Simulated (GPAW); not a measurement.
System: Nb₃Sn, space group Pm-3n (No. 223).

Input file:
```
from ase.calculators.mixing import SumCalculator
from ase.eos import EquationOfState
from ase.io import Trajectory, read
from ase.units import GPa
from dftd3.ase import DFTD3
from gpaw import GPAW, PW, setup_paths

setup_paths.insert(0, '.')

atoms = read('Nb3Sn.cif')

traj = Trajectory('eos.traj', 'w')
volumes, energies = [], []
for x in [0.94, 0.96, 0.98, 1.0, 1.02, 1.04, 1.06]:
    a = atoms.copy()
    a.set_cell(atoms.cell * x**(1 / 3), scale_atoms=True)
    calc = GPAW(mode=PW(600),
                xc='PBEsol',
                kpts={'size': (4, 4, 4), 'gamma': True},
                occupations={'name': 'fermi-dirac', 'width': 0.05},
                nbands=88,
                convergence={'density': 1e-05, 'energy': 1e-05},
                maxiter=150,
                txt=f'eos-{x:.2f}.txt')
    a.calc = SumCalculator([calc, DFTD3(method='pbesol', damping='d3zero')])
    energies.append(a.get_potential_energy())
    volumes.append(a.get_volume())
    p = -a.get_stress()[:3].mean() / GPa
    calc.write(f'eos-{x:.2f}.gpw')
    traj.write(a)
    print(f'{x:.2f} {volumes[-1]:10.4f} A^3 {energies[-1]:14.6f} eV {p:9.3f} GPa', flush=True)

v0, e0, B = EquationOfState(volumes, energies, eos='birchmurnaghan').fit()
print(f'V0 = {v0:.4f} A^3, E0 = {e0:.6f} eV, B0 = {B / GPa:.2f} GPa')
```

Command:
```bash
gpaw-setup -f PBEsol Nb Sn
OMP_NUM_THREADS=1 python run.py
```

Method: PAW DFT in plane waves, on a grid or in atomic orbitals, no spin polarisation; energies at scaled volumes of the given cell, shape and fractions fixed, counted from the fit's minimum, third-order Birch-Murnaghan fit (GPAW 26.7.0). Level: PBEsol with D3.

k mesh 4×4×4; occupations Fermi–Dirac; smearing width 0.05 eV; potentials PAW data sets made by gpaw setup for the functional; wave cutoff 600 eV; program settings basis pw.

What does the calculation give for the energy and pressure against volume? The volume takes the values 17.32, 17.68, 18.05, 18.42, 18.79, 19.16, 19.53 Å³/atom.

A third-order Birch–Murnaghan fit gives V0 = 17.55 Å³/atom, B0 = 185 GPa and B′ = 4.3. The energy is 2 meV/atom at volume 17.32 Å³/atom and 106 meV/atom at 19.53 Å³/atom; the lowest computed point is at volume 17.68 Å³/atom (1 meV/atom), in a single well. The pressure falls from 2.54 GPa at volume 17.32 Å³/atom to −15.73 GPa at 19.53 Å³/atom, and changes sign near 17.55 Å³/atom.

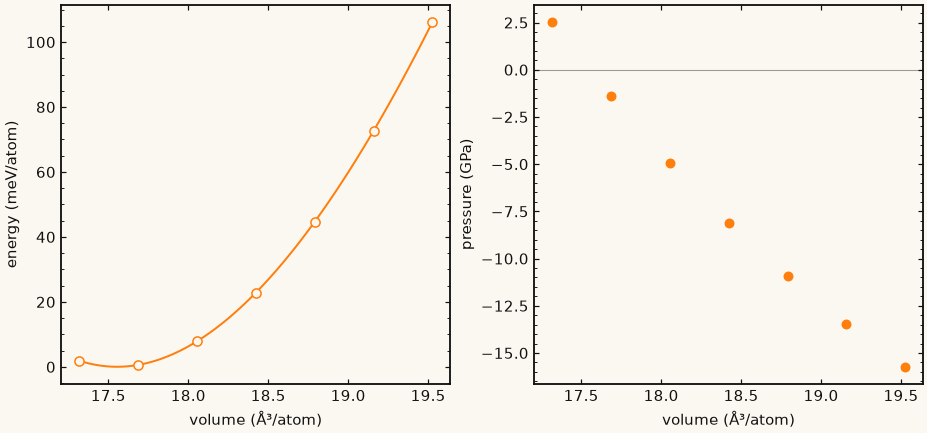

Timing: the PBEsol+D3 equation of state behind this (8 atoms in its input) took 7.8 min of wall time on one thread of AMD EPYC 7B13 (Zen 3). The host was shared, so the time is rough.
